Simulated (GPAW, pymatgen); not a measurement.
# Lattice constants of CuCl: measured and computed

Nantokite (CuCl) in the cubic space group F4̄3m, a = 5.420 Å, as measured (doi:10.1103/PhysRevB.50.5868). The cell and the atoms were relaxed at zero pressure with three functionals in GPAW.

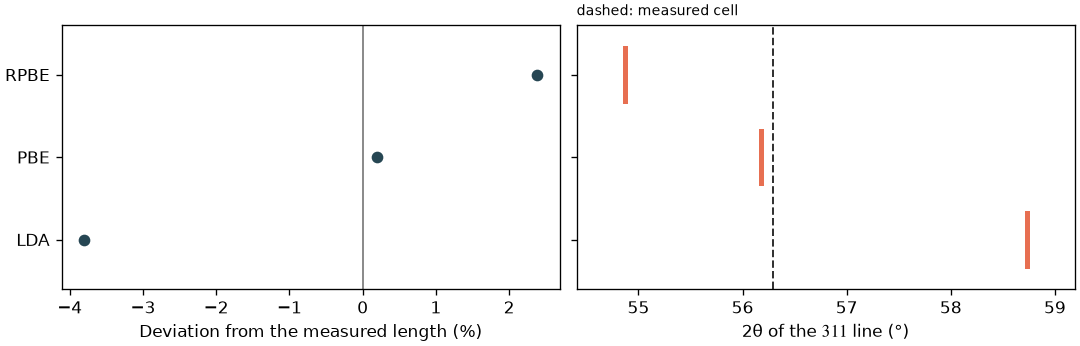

PBE comes closest to the measured volume (+0.6 %); LDA gives the smallest cell (−11.0 %) and RPBE the largest (+7.3 %). In a powder pattern that matters: with Cu Kα radiation (1.5418 Å) the (311) line stands at 56.29° for the measured cell and between 54.87° and 58.73° for the computed ones, a smaller cell giving the larger angle. The computed cells leave out thermal expansion and zero-point motion, which usually make a real cell slightly larger; the temperature of the measurement isn't recorded.

| functional | a (Å) | volume (%) |
| --- | --- | --- |
| measured | 5.420 |  |
| LDA | 5.214 | −11.0 |
| PBE | 5.430 | +0.6 |
| RPBE | 5.549 | +7.3 |

What the underlying runs cost (CuCl), on shared hosts:

| program | run | level | atoms | k-mesh | cutoff | hardware | wall time |
| --- | --- | --- | --- | --- | --- | --- | --- |
| pymatgen | X-ray powder pattern | – | – | – | – | 3 threads of Intel Xeon at 2.80GHz (Skylake/Cascade Lake) | 2.4 s |
| GPAW | relaxation | LDA | 2 | 9×9×9 | 700 eV | 3 MPI ranks of Intel Xeon at 2.80GHz (Skylake/Cascade Lake) | 1.7 min |
| GPAW | relaxation | PBE | 2 | 9×9×9 | 700 eV | 3 MPI ranks of Intel Xeon at 2.80GHz (Skylake/Cascade Lake) | 59 s |
| GPAW | relaxation | RPBE | 2 | 9×9×9 | 700 eV | 4 MPI ranks of Arm Neoverse V1 | 40 s |
